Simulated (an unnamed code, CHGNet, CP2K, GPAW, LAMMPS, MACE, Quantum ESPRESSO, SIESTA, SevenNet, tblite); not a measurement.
**Quantum ESPRESSO runs on water on Al(111) at 330 K (96 atoms)**

How near does Quantum ESPRESSO come to plane waves for water on Al(111) at 330 K (96 atoms)?

Main program and level: Quantum ESPRESSO 7.5; the method is named at each step.

**1. Set-up**

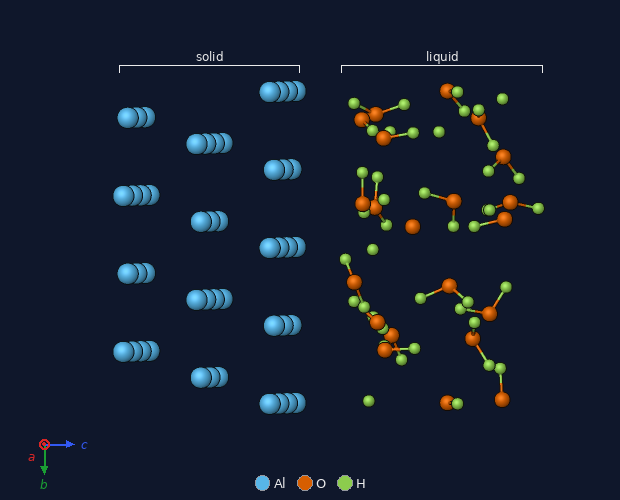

The cell as given, from the side, with the c axis across the page (aluminium blue, oxygen orange, hydrogen green). Bonds to atoms that aren't drawn are left out. Some periodic images of atoms are drawn too.

The cell holds 96 atoms: 36 Al, 20 O and 40 H. Its edges and angles: a = 8.591 Å, b = 9.920 Å, c = 23.017 Å, α = 90.0°, β = 90.0°, γ = 90.0°. It derives from Al (Al(111), 3 layers of 3 x 4 atoms, a = 4.05 A). 20 H2O placed at random, at 0.997 g/cm³, on a fixed slab of Al(111), 3 layers of 3 x 4 atoms, a = 4.05 Å, under 10 Å of vacuum; overlaps pushed apart, then 10 ps at 400 K with 12-6 metals of Heinz, Vaia, Farmer and Naik (J. Phys. Chem. C 112, 17281 (2008)); SPC/E water (Berendsen, Grigera and Straatsma, J. Phys. Chem. 91, 6269 (1987)). Snapshot after 20 ps at 330 K and fixed volume. Regions: solid, 36 atoms (36 Al); liquid, 60 atoms (20 O and 40 H). Vacuum lies along c.

The yardstick, on the same geometry:

```
method                                           : Kohn-Sham DFT, PBE, PAW, plane waves (unnamed code); cutoff 420 eV, Γ point, fermi-dirac smearing of 0.05 eV; PAW set soft_2
r.m.s. force component                           : 0.4285 eV/Å
longest force                                    : 1.484 eV/Å
spacing of highest filled and lowest empty level : 0.3318 eV
SCF cycles                                       : 11
time                                             : 32 s on 4 threads of Arm Neoverse N1, shared host
CPU time                                         : 2 min
```

**2. PBE, sssp-1.3.0-efficiency, 60/480 Ry**

Method: Kohn-Sham DFT, PBE, SSSP efficiency 1.3.0 pseudopotentials, plane waves.

pw.in reads:

```
&control
  calculation = 'scf'
  pseudo_dir = './pseudo'
  outdir = './tmp'
  disk_io = 'none'
  tprnfor = .true.
/
&system
  ibrav = 0
  nat = 96
  ntyp = 3
  ecutwfc = 60
  ecutrho = 480
  nosym = .true.
  occupations = 'smearing'
  smearing = 'fd'
  degauss = 0.003675
/
&electrons
  conv_thr = 4.8e-07
  electron_maxstep = 100
  mixing_beta = 0.2
  mixing_mode = 'local-TF'
  diagonalization = 'david'
/
ATOMIC_SPECIES
Al 26.982 Al.upf
O 15.999 O.upf
H 1.008 H.upf
CELL_PARAMETERS angstrom
8.59135 0.00000 0.00000
0.00000 9.92043 0.00000
0.00000 0.00000 23.01741
ATOMIC_POSITIONS crystal
Al 0.16667 0.08333 0.00000
Al 0.50000 0.08333 0.00000
Al 0.83334 0.08333 0.00000
Al 0.00000 0.33333 0.00000
Al 0.33334 0.33333 0.00000
Al 0.66667 0.33333 0.00000
Al 0.16667 0.58333 0.00000
Al 0.50000 0.58333 0.00000
Al 0.83334 0.58333 0.00000
Al 0.00000 0.83333 0.00000
Al 0.33334 0.83333 0.00000
Al 0.66667 0.83333 0.00000
Al 0.00000 0.16667 0.10159
Al 0.33334 0.16667 0.10159
Al 0.66667 0.16667 0.10159
Al 0.16667 0.41666 0.10159
Al 0.50000 0.41666 0.10159
Al 0.83334 0.41666 0.10159
Al 0.00000 0.66666 0.10159
Al 0.33334 0.66666 0.10159
Al 0.66667 0.66666 0.10159
Al 0.16667 0.91666 0.10159
Al 0.50000 0.91666 0.10159
Al 0.83334 0.91666 0.10159
Al 0.00000 0.00000 0.20317
Al 0.33334 0.00000 0.20317
Al 0.66667 0.00000 0.20317
Al 0.16667 0.25000 0.20317
Al 0.50000 0.25000 0.20317
Al 0.83334 0.25000 0.20317
Al 0.00000 0.50000 0.20317
Al 0.33334 0.50000 0.20317
Al 0.66667 0.50000 0.20317
Al 0.16667 0.75000 0.20317
Al 0.50000 0.75000 0.20317
Al 0.83334 0.75000 0.20317
O 0.73210 0.35438 0.52762
H 0.66547 0.37892 0.49361
H 0.67444 0.37365 0.56444
O 0.29990 0.20988 0.50251
H 0.39299 0.25524 0.48525
H 0.23247 0.27868 0.52188
O 0.02202 0.71410 0.47346
H 0.02162 0.62839 0.49632
H 0.07160 0.69790 0.43478
O 0.39605 0.62354 0.43108
H 0.40772 0.66323 0.39138
H 0.46233 0.67475 0.45915
O 0.41633 0.99826 0.42916
H 0.34668 0.06294 0.45001
H 0.52257 0.00097 0.44687
O 0.08467 0.78312 0.33946
H 0.02558 0.72417 0.31197
H 0.01827 0.86143 0.35104
O 0.69658 0.08968 0.32031
H 0.68421 0.99171 0.32944
[... 36 atom lines left out ...]
H 0.70766 0.82295 0.39394
O 0.03849 0.98938 0.49149
H 0.04059 0.88878 0.48881
H 0.14714 0.02412 0.49581
K_POINTS gamma
```

Run with:

```console
OMP_NUM_THREADS=1 mpirun -np 4 pw.x -in pw.in > output.txt
```

Output:

```text
Program PWSCF
     gamma-point specific algorithms are used
     one sub-group per band group will be used
     scalapack distributed-memory algorithm (size of sub-group:  2*  2 procs)
     Parallelization info
     sticks:   dense  smooth     PW     G-vecs:    dense   smooth      PW
     Min        2908    1453    363               587861   207803   25976
     Max        2911    1456    364               587884   207816   25980
     Sum       11635    5817   1455              2351497   831231  103909
     bravais-lattice index     =            0
     lattice parameter (alat)  =      16.2353  a.u.
     unit-cell volume          =   13238.6885 (a.u.)^3
     number of atoms/cell      =           96
     number of atomic types    =            3
     number of electrons       =       268.00
     number of Kohn-Sham states=          161
     kinetic-energy cutoff     =      60.0000  Ry
     charge density cutoff     =     480.0000  Ry
     scf convergence threshold =      4.8E-07
     mixing beta               =       0.2000
     number of iterations used =            8  local-TF  mixing
     Exchange-correlation= PBE
                           (   1   4   3   4   0   0   0)
     crystal axes: (cart. coord. in units of alat)
               a(1) = (   1.000000   0.000000   0.000000 )
               a(2) = (   0.000000   1.154700   0.000000 )
               a(3) = (   0.000000   0.000000   2.679138 )
     reciprocal axes: (cart. coord. in units 2 pi/alat)
               b(1) = (  1.000000  0.000000  0.000000 )
               b(2) = (  0.000000  0.866026  0.000000 )
               b(3) = (  0.000000  0.000000  0.373254 )
     PseudoPot. # 1 for Al:
     Pseudo is Projector augmented-wave + core cor, Zval =  3.0
     PseudoPot. # 2 for O :
     Pseudo is Projector augmented-wave + core cor, Zval =  6.0
     PseudoPot. # 3 for H :
     Pseudo is Ultrasoft, Zval =  1.0
     atomic species   valence    mass     pseudopotential
     Al                3.00    26.98200     Al( 1.00)
     O                 6.00    15.99900     O ( 1.00)
     H                 1.00     1.00800     H ( 1.00)
     No symmetry found
   Cartesian axes
     number of k points=     1  Fermi-Dirac smearing, width (Ry)=  0.0037
                       cart. coord. in units 2pi/alat
        k(    1) = (   0.0000000   0.0000000   0.0000000), wk =   2.0000000
     Dense  grid:  1175749 G-vectors     FFT dimensions: ( 120, 135, 320)
     Smooth grid:   415616 G-vectors     FFT dimensions: (  81,  96, 216)
     Initial potential from superposition of free atoms
     starting charge     267.9171, renormalised to     268.0000
     negative rho (up, down):  2.264E-04 0.000E+00
     Starting wfcs are  264 randomized atomic wfcs
     Self-consistent Calculation
     iteration #  1     ecut=    60.00 Ry     beta= 0.20
     negative rho (up, down):  8.839E-08 0.000E+00
     total energy              =   -2304.02811252 Ry
     estimated scf accuracy    <       8.89202114 Ry
     iteration #  2     ecut=    60.00 Ry     beta= 0.20
     negative rho (up, down):  1.318E-08 0.000E+00
     total energy              =   -2302.13406915 Ry
     estimated scf accuracy    <       5.87583235 Ry
     iteration #  3     ecut=    60.00 Ry     beta= 0.20
     total energy              =   -2302.85345434 Ry
     estimated scf accuracy    <       1.17595159 Ry
     iteration #  4     ecut=    60.00 Ry     beta= 0.20
     total energy              =   -2302.80188027 Ry
     estimated scf accuracy    <       0.53367266 Ry
     iteration #  5     ecut=    60.00 Ry     beta= 0.20
     total energy              =   -2302.82500318 Ry
     estimated scf accuracy    <       0.16392432 Ry
     iteration #  6     ecut=    60.00 Ry     beta= 0.20
     total energy              =   -2302.82661108 Ry
     estimated scf accuracy    <       0.12097532 Ry
[...]
negative rho (up, down):  6.695E-04 0.000E+00
[...]
negative rho (up, down):  8.715E-04 0.000E+00
[...]
negative rho (up, down):  8.216E-03 0.000E+00
[...]
total energy              =   -2302.78985297 Ry
[...]
iteration # 30     ecut=    60.00 Ry     beta= 0.20
[...]
total energy              =   -2302.78985293 Ry
     estimated scf accuracy    <       0.00000149 Ry
     iteration # 31     ecut=    60.00 Ry     beta= 0.20
     negative rho (up, down):  6.705E-04 0.000E+00
     total energy              =   -2302.78985242 Ry
     estimated scf accuracy    <       0.00000143 Ry
     iteration # 32     ecut=    60.00 Ry     beta= 0.20
     negative rho (up, down):  5.875E-04 0.000E+00
     End of self-consistent calculation
          k = 0.0000 0.0000 0.0000 ( 51955 PWs)   bands (ev):
   -21.6481 -21.5274 -21.3131 -21.1943 -21.0668 -21.0123 -20.8126 -20.7575
   -20.6673 -20.6158 -20.5690 -20.4524 -20.3003 -20.2643 -20.1969 -20.1492
   -19.8877 -19.8453 -19.8052 -19.7690  -9.6525  -9.5092  -9.4724  -9.3657
    -9.2963  -9.1783  -9.1023  -9.0692  -9.0401  -8.9407  -8.8795  -8.7877
    -8.6873  -8.6426  -8.5861  -8.4716  -8.3919  -8.2877  -8.1817  -8.1629
    -7.9456  -7.4605  -7.4513  -7.3655  -6.9741  -6.9640  -6.6181  -6.3114
[...]
1.6582   1.6872   1.7311   1.8570   1.8801   1.8903   1.9095   2.7804
     2.8106   2.8428   2.9222   2.9633   3.0228   3.1150   3.3062   3.3426
     3.3977   3.5091   3.6536   3.8765   3.9790   4.1161   4.1492   4.2020
     4.2375
     the Fermi energy is     1.3357 ev
!    total energy              =   -2302.78985296 Ry
     estimated scf accuracy    <       0.00000015 Ry
     smearing contrib. (-TS)   =      -0.00276274 Ry
     internal energy E=F+TS    =   -2302.78709022 Ry
     The total energy is F=E-TS. E is the sum of the following terms:
     one-electron contribution =   -4300.78182418 Ry
     hartree contribution      =    2239.01466472 Ry
     xc contribution           =    -268.50680053 Ry
     ewald contribution        =    1465.99626090 Ry
     one-center paw contrib.   =   -1438.50939114 Ry
     convergence has been achieved in  32 iterations
     negative rho (up, down):  5.875E-04 0.000E+00
     Forces acting on atoms (cartesian axes, Ry/au):
     atom    1 type  1   force =     0.00352853   -0.00241610    0.02034783
     atom    2 type  1   force =    -0.00253006   -0.00027530    0.01872668
     atom    3 type  1   force =    -0.00136452   -0.00458369    0.01793181
     atom    4 type  1   force =    -0.00077694   -0.00113141    0.02046788
     atom    5 type  1   force =    -0.00056314   -0.00098780    0.01896652
     atom    6 type  1   force =     0.00090393    0.00057064    0.01812322
[...]
atom   94 type  2   force =     0.03720647   -0.00079282   -0.00750120
     atom   95 type  3   force =     0.01263484    0.02169568    0.00349766
     atom   96 type  3   force =    -0.04261302   -0.01541199    0.00440969
     Total force =     0.278637     Total SCF correction =     0.000613
     Message from routine punch:
     Nothing written, as per user request (disk_io='none')
```

Banners, paths, timers and routine set-up lines are dropped from the logs unmarked, and long logs keep their key lines alone; longer cuts are marked.

Numbers from this run, and their distance from the reference:

```yaml
r_m_s_force_component: 0.4222 eV/Å
r_m_s_difference_of_force_components: 11.01 meV/Å
longest_difference_of_force_vectors: 38.92 meV/Å
force_difference_over_r_m_s_force: 2.57 %
slope_of_forces_against_the_reference_s: 0.9848
correlation_of_force_components: 0.9998
```

Length of the force difference by element (eV/Å):

```csv
element,atoms,mean,most
Al,36,0.0023,0.0041
H,40,0.028,0.039
O,20,0.0083,0.018
```

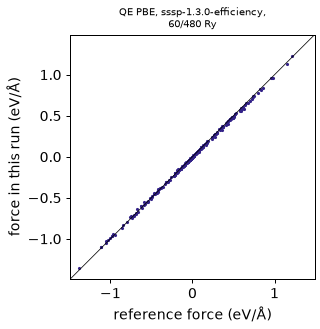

Force components against those of the reference; the line marks equality.

A closer look about H39, which bears the longest force: 10 atoms, nearest first, numbered in the order of the input, with positions taken from that point.

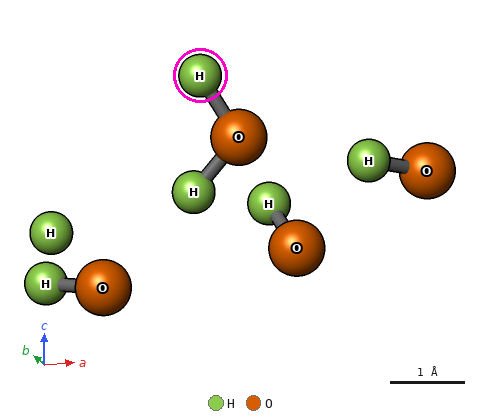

The atoms of the table, within 3.7 Å (arrows a, b, c point along x, y, z); some may hide others; the central atom is ringed.

```csv
atom,x,y,z,distance (Å),bonds,Fx,Fy,Fz (eV/Å)
H39,0.00,0.00,0.00,0.00,1,0.53,-0.16,-1.36
O37,0.50,-0.19,-0.85,1.00,2,-0.31,0.17,0.74
H38,-0.08,0.05,-1.63,1.63,1,-0.28,-0.13,0.48
H86,0.44,-2.00,-1.40,2.48,1,0.47,-0.74,-0.19
H89,2.40,0.05,-1.32,2.74,1,0.59,0.44,-0.47
O64,-1.43,-0.22,-2.83,3.18,2,0.24,0.07,-0.12
H41,-2.42,-1.17,-1.82,3.25,1,-0.60,0.11,0.06
O85,0.59,-2.88,-1.85,3.47,2,-0.12,0.17,0.13
H66,-2.02,0.58,-2.91,3.59,1,0.66,-0.06,-0.49
O88,3.31,0.37,-1.58,3.68,2,-0.55,0.35,-0.06
```

Forces lie 2.6 % from the reference's.

The difference per atom is largest on H (0.028 eV/Å on average, against 0.0083 on O).

**3. Outcome**

| Quantity | Value |
| --- | --- |
| force difference from the reference | QE PBE, sssp-1.3.0-efficiency, 60/480 Ry, 2.6 % |

**Reading.** PBE on plane waves or a grid with other potentials, cutoffs or grids differs from the reference by 2.6 % (QE PBE, sssp-1.3.0-efficiency, 60/480 Ry) of the r.m.s. force; this holds the reference's own error, so differences of a few per cent don't tell which side is nearer the exact PBE result (QE's 60 Ry are 816 eV, against the reference's 420 eV). With short bonds to hydrogen, sets of potentials differ among themselves by several per cent in forces even at converged cutoffs, so the reference isn't exact here either. The network of contacts between molecules at the start is that of the classical potential that made the cell, and needn't be the one that DFT or experiment would give. The reference's PBE has no dispersion term, which matters for the binding between molecules or layers. The electronic-structure runs sample only Γ, in a cell whose shortest periodic width is 9 Å.

[Also dropped from logs without a mark: logging warnings of Python, and SIESTA's first energy breakdown and zero terms.]

[Logs are printed without paths, hosts, clocks, repeated set-up lines and the standing remarks that a program may print on its own settings, such as how far it seeks lower states.]

[Hosts, paths, dates, database ids (printed as entryN), source tags and the programs' standing remarks are cut or masked in the printed files.]
